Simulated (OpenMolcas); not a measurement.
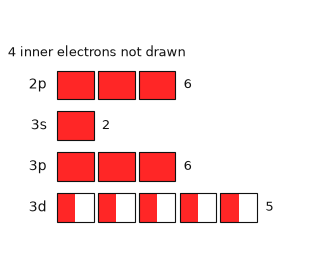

Fig. 1: The outer shells of the leading configuration of the lowest level: a box for each of the 2l + 1 orbitals, shaded by the share of the shell that is filled, with the electron count at the right.

# Multiconfigurational calculation: Co⁴⁺ (part 1 of 2)

- system: Co⁴⁺, among 3 point charges of −1.95 e at 1.87 Å, trigonal planar (D3h), whose field is part of the energies.
- method: state-averaged CASSCF, active space 5 electrons in the shell 3d, basis ANO-RCC-VDZP, DKH2 scalar Hamiltonian, spin-orbit coupling by RASSI with atomic mean-field integrals (OpenMolcas)

## Input
```
&GATEWAY
Coord
1

Co 0.0 0.0 0.0
Basis=ANO-RCC-VDZP
Group=NoSym
NoMove
AngMom=0.0 0.0 0.0
AMFI
XField
3 Angstrom 0
1.870000 0.000000 0.000000 -1.950000
-0.935000 1.619468 0.000000 -1.950000
-0.935000 -1.619468 0.000000 -1.950000
&SEWARD
&RASSCF
FileOrb=start.orb
Symmetry=1
Spin=6
nActEl=5 0 0
Inactive=9
Ras2=5
CIRoot=1 1 1
SDav=1
CIMx=300
Iter=120 100
PrWF=0.3
OrbListing=Nothing
MaxOrb=0
>>> COPY $Project.JobIph JOB001
&RASSCF
FileOrb=start.orb
Symmetry=1
Spin=4
nActEl=5 0 0
Inactive=9
Ras2=5
CIRoot=24 24 1
SDav=24
CIMx=300
Iter=120 100
PrWF=0.3
OrbListing=Nothing
MaxOrb=0
>>> COPY $Project.JobIph JOB002
&RASSCF
FileOrb=start.orb
Symmetry=1
Spin=2
nActEl=5 0 0
Inactive=9
Ras2=5
CIRoot=75 75 1
SDav=75
CIMx=300
Iter=120 100
PrWF=0.3
OrbListing=Nothing
MaxOrb=0
>>> COPY $Project.JobIph JOB003
&RASSI
NrOfJobIphs=3 1 24 75
1
1 2 3 4 5 6 7 8 9 10 11 12 13 14 15 16 17 18 19 20 21 22 23 24
1 2 3 4 5 6 7 8 9 10 11 12 13 14 15 16 17 18 19 20 21 22 23 24 25 26 27
28 29 30 31 32 33 34 35 36 37 38 39 40 41 42 43 44 45 46 47 48 49 50 51
52 53 54 55 56 57 58 59 60 61 62 63 64 65 66 67 68 69 70 71 72 73 74 75
IphNames
JOB001
JOB002
JOB003
EJob
SpinOrbit
DIPRint=1.0
SOCoupling=1000.0
Subsets=2
Property=9
'ANGMOM' 1 'ANGMOM' 2 'ANGMOM' 3 'MLTPL  1' 1 'MLTPL  1' 2 'MLTPL  1' 3
'AMFI' 1 'AMFI' 2 'AMFI' 3
SOProperty=3
'ANGMOM' 1 'ANGMOM' 2 'ANGMOM' 3
```

The file start.orb holds starting orbitals from an earlier step. A driver script formed the levels outside the program, from RASSI's spin-orbit matrix and the active-space energies, averaged over the components of each term or state.

Launched with:
```bash
OMP_NUM_THREADS=1 MOLCAS_MEM=1689 MOLCAS_PROJECT=a pymolcas a.inp > a.log  # once for each step of the input, in one work folder
```

## The program's output (extracts)
```
--- SEWARD ---
Basis set label: CO.ANO-RCC...5S4P2D1F.

      Electronic valence basis set:
      ------------------
      Associated Effective Charge  27.000000 au
      Associated Actual Charge     27.000000 au
      Nuclear Model: Point charge

      Shell  nPrim  nBasis  Cartesian Spherical Contaminant
         s      21       5        X
         p      15       4        X
         d      10       2                 X
         f       6       1                 X
                  Relativistic Douglas-Kroll-Hess integrals:
                    - DKH order of Hamiltonian: 2
                    - DKH order of Properties : 0
                  Atomic mean-field integrals
--- RASSCF ---
Wave function specifications:
      -----------------------------

      Number of closed shell electrons          18
      Number of electrons in active shells       5
      Max number of holes in RAS1 space          0
      Max nr of electrons in RAS3 space          0
      Number of inactive orbitals                9
      Number of active orbitals                  5
      Number of secondary orbitals              20
      Spin quantum number                      2.5
      State symmetry                             1
Orbital specifications:
      -----------------------

      Symmetry species                           1
                                                 a
      Frozen orbitals                            0
      Inactive orbitals                          9
      Active orbitals                            5
      RAS1 orbitals                              0
      RAS2 orbitals                              5
      RAS3 orbitals                              0
      Secondary orbitals                        20
      Deleted orbitals                           0
      Number of basis functions                 34
      Number of CSFs                             1
      Number of root(s) required                 1
      Iter CI   SX   CI       RASSCF       Energy    max ROT     max BLB   max BLB  Level Ln srch  Step   QN
          iter iter root      energy       change     param      element    value   shift minimum  type update
 Nr of preliminary CI iterations:   1
      Total energies have been shifted. Add                -1000.00 au
        1   1    7    1  -393.89101822    0.00E+00  -2.26E-01*   7  20 1 -7.32E-01*  0.00   0.00    SX    NO
        2   1    7    1  -394.63003848   -7.39E-01* -2.92E-02    9  22 1  3.28E-01*  0.00   0.00    SX    NO
        3   1    7    1  -394.65527492   -2.52E-02* -2.56E-02    7  20 1 -5.73E-02*  0.00   0.00    SX    NO
        4   1    7    1  -394.65867992   -3.40E-03* -1.21E-02    9  22 1  4.14E-02*  0.00   0.00    SX    NO
        5   1    6    1  -394.65952991   -8.50E-04*  4.26E-03    7  20 1 -2.04E-02*  0.00   0.65    QN   YES
        6   1    5    1  -394.65987353   -3.44E-04* -1.42E-04    7  20 1 -3.56E-04*  0.00   1.03    QN   YES
        7   1    4    1  -394.65987380   -2.64E-07*  2.81E-05   12  16 1  2.85E-05   0.00   1.00    QN   YES
        8   1    3    1  -394.65987380   -1.46E-09   8.23E-06   12  16 1 -1.27E-05   0.00   0.89    QN   YES
      Convergence after  8 iterations
        9   1    3    1  -394.65987380   -2.06E-10   8.23E-06    9  22 1 -1.63E-06   0.00   0.89    QN   YES
      Natural orbitals and occupation numbers for root  1
      sym 1:   1.000000   1.000000   1.000000   1.000000   1.000000
::    RASSCF root number  1 Total energy:  -1394.65987380
--- RASSCF ---
Wave function specifications:
      -----------------------------

      Number of closed shell electrons          18
      Number of electrons in active shells       5
      Max number of holes in RAS1 space          0
      Max nr of electrons in RAS3 space          0
      Number of inactive orbitals                9
      Number of active orbitals                  5
      Number of secondary orbitals              20
      Spin quantum number                      1.5
      State symmetry                             1
Orbital specifications:
      -----------------------

      Symmetry species                           1
                                                 a
      Frozen orbitals                            0
      Inactive orbitals                          9
      Active orbitals                            5
      RAS1 orbitals                              0
      RAS2 orbitals                              5
      RAS3 orbitals                              0
      Secondary orbitals                        20
      Deleted orbitals                           0
      Number of basis functions                 34
      Number of CSFs                            24
      Number of root(s) required                24
      Iter CI   SX   CI       RASSCF       Energy    max ROT     max BLB   max BLB  Level Ln srch  Step   QN
          iter iter root      energy       change     param      element    value   shift minimum  type update
 Nr of preliminary CI iterations:   1
      Total energies have been shifted. Add                -1000.00 au
        1   1    6    0  -394.41498390    0.00E+00   1.41E-02   10  23 1 -2.54E-02*  0.00   0.00    SX    NO
        2   1    6    0  -394.41610664   -1.12E-03* -5.11E-03    8  21 1 -2.07E-02*  0.00   0.00    SX    NO
        3   1    6    0  -394.41628138   -1.75E-04* -2.95E-03    8  21 1  8.81E-03*  0.00   0.00    SX    NO
        4   1    6    0  -394.41632791   -4.65E-05* -1.53E-03    8  21 1 -4.87E-03*  0.00   0.00    SX    NO
        5   1    6    0  -394.41634096   -1.31E-05* -5.30E-04    8  21 1  2.55E-03*  0.00   0.65    QN   YES
        6   1    3    0  -394.41634601   -5.04E-06*  1.73E-06    8  21 1  3.95E-06   0.00   1.00    QN   YES
        7   1    2    0  -394.41634601   -2.11E-11   5.82E-07   12  16 1 -6.85E-07   0.00   0.96    QN   YES
      Convergence after  7 iterations
        8   1    2    0  -394.41634601   -1.36E-12   5.82E-07   12  16 1  1.43E-07   0.00   0.96    QN   YES
      Natural orbitals and occupation numbers for root  1
      sym 1:   1.203381   1.203381   1.000000   0.796619   0.796619
      Natural orbitals and occupation numbers for root  2
      sym 1:   1.203412   1.203412   1.000000   0.796588   0.796588
      Natural orbitals and occupation numbers for root  3
      sym 1:   1.000000   1.000000   1.265381   1.000000   0.734619
::    RASSCF root number  1 Total energy:  -1394.47328359
::    RASSCF root number  2 Total energy:  -1394.47326727
::    RASSCF root number  3 Total energy:  -1394.47237371
::    RASSCF root number  4 Total energy:  -1394.47237371
::    RASSCF root number  5 Total energy:  -1394.47021485
::    RASSCF root number  6 Total energy:  -1394.47021485
::    RASSCF root number  7 Total energy:  -1394.46875912
::    RASSCF root number  8 Total energy:  -1394.46588075
::    RASSCF root number  9 Total energy:  -1394.46588075
::    RASSCF root number 10 Total energy:  -1394.45021115
::    RASSCF root number 11 Total energy:  -1394.45021115
::    RASSCF root number 12 Total energy:  -1394.43629776
::    RASSCF root number 13 Total energy:  -1394.42965702
::    RASSCF root number 14 Total energy:  -1394.42965702
::    RASSCF root number 15 Total energy:  -1394.41892232
::    RASSCF root number 16 Total energy:  -1394.41220406
::    RASSCF root number 17 Total energy:  -1394.41220406
::    RASSCF root number 18 Total energy:  -1394.33878316
::    RASSCF root number 19 Total energy:  -1394.33287422
::    RASSCF root number 20 Total energy:  -1394.33287422
::    RASSCF root number 21 Total energy:  -1394.33114349
::    RASSCF root number 22 Total energy:  -1394.33113838
::    RASSCF root number 23 Total energy:  -1394.32693877
::    RASSCF root number 24 Total energy:  -1394.32693876
--- RASSCF ---
Wave function specifications:
      -----------------------------

      Number of closed shell electrons          18
      Number of electrons in active shells       5
      Max number of holes in RAS1 space          0
      Max nr of electrons in RAS3 space          0
      Number of inactive orbitals                9
      Number of active orbitals                  5
      Number of secondary orbitals              20
      Spin quantum number                      0.5
      State symmetry                             1
Orbital specifications:
      -----------------------

      Symmetry species                           1
                                                 a
      Frozen orbitals                            0
      Inactive orbitals                          9
      Active orbitals                            5
      RAS1 orbitals                              0
      RAS2 orbitals                              5
      RAS3 orbitals                              0
      Secondary orbitals                        20
      Deleted orbitals                           0
      Number of basis functions                 34
      Number of CSFs                            75
      Number of root(s) required                75
      Iter CI   SX   CI       RASSCF       Energy    max ROT     max BLB   max BLB  Level Ln srch  Step   QN
          iter iter root      energy       change     param      element    value   shift minimum  type update
 Nr of preliminary CI iterations:   1
      Total energies have been shifted. Add                -1000.00 au
        1   1    6    0  -394.27105286    0.00E+00  -7.23E-03   14  27 1 -1.41E-02*  0.00   0.00    SX    NO
        2   1    6    0  -394.27146605   -4.13E-04* -2.43E-03    9  20 1 -1.26E-02*  0.00   0.00    SX    NO
        3   1    6    0  -394.27152935   -6.33E-05* -1.43E-03    9  20 1  5.30E-03*  0.00   0.00    SX    NO
        4   1    6    0  -394.27154618   -1.68E-05* -7.37E-04    9  20 1 -2.94E-03*  0.00   0.00    SX    NO
        5   1    5    0  -394.27155086   -4.68E-06* -2.55E-04    9  20 1  1.53E-03*  0.00   0.65    QN   YES
        6   1    3    0  -394.27155266   -1.80E-06*  3.65E-07   14  27 1 -9.83E-07   0.00   1.00    QN   YES
        7   1    2    0  -394.27155266   -4.55E-12  -1.03E-07    7  22 1 -1.24E-07   0.00   1.00    QN   YES
      Convergence after  7 iterations
        8   1    2    0  -394.27155266    2.27E-12  -1.03E-07   12  16 1  3.18E-08   0.00   1.00    QN   YES
      Natural orbitals and occupation numbers for root  1
      sym 1:   1.198363   1.199673   0.874951   0.727710   0.999303
      Natural orbitals and occupation numbers for root  2
      sym 1:   0.727711   1.198363   0.874949   0.999304   1.199673
      Natural orbitals and occupation numbers for root  3
      sym 1:   0.880318   1.125929   1.029792   0.855090   1.108871
::    RASSCF root number  1 Total energy:  -1394.38969136
::    RASSCF root number  2 Total energy:  -1394.38969136
::    RASSCF root number  3 Total energy:  -1394.38961380
::    RASSCF root number  4 Total energy:  -1394.38961379
::    RASSCF root number  5 Total energy:  -1394.38956488
::    RASSCF root number  6 Total energy:  -1394.38932567
::    RASSCF root number  7 Total energy:  -1394.38931419
::    RASSCF root number  8 Total energy:  -1394.38810909
::    RASSCF root number  9 Total energy:  -1394.38810909
::    RASSCF root number 10 Total energy:  -1394.38634148
::    RASSCF root number 11 Total energy:  -1394.38634148
::    RASSCF root number 12 Total energy:  -1394.38566574
::    RASSCF root number 13 Total energy:  -1394.38566574
::    RASSCF root number 14 Total energy:  -1394.35731189
::    RASSCF root number 15 Total energy:  -1394.35731189
::    RASSCF root number 16 Total energy:  -1394.35236525
::    RASSCF root number 17 Total energy:  -1394.35236524
::    RASSCF root number 18 Total energy:  -1394.35121864
::    RASSCF root number 19 Total energy:  -1394.35063975
::    RASSCF root number 20 Total energy:  -1394.35060716
::    RASSCF root number 21 Total energy:  -1394.34907772
::    RASSCF root number 22 Total energy:  -1394.34645927
::    RASSCF root number 23 Total energy:  -1394.34645926
::    RASSCF root number 24 Total energy:  -1394.34004819
::    RASSCF root number 25 Total energy:  -1394.34004819
::    RASSCF root number 26 Total energy:  -1394.33924299
::    RASSCF root number 27 Total energy:  -1394.33924299
::    RASSCF root number 28 Total energy:  -1394.33835908
::    RASSCF root number 29 Total energy:  -1394.33834809
::    RASSCF root number 30 Total energy:  -1394.33609561
```

(Continued in part 2.) Outcome of the run: converged.

The OpenMolcas run behind this took 22 s (wall time) on one thread of Arm Neoverse V2. The host was shared with other jobs, which can slow a run.
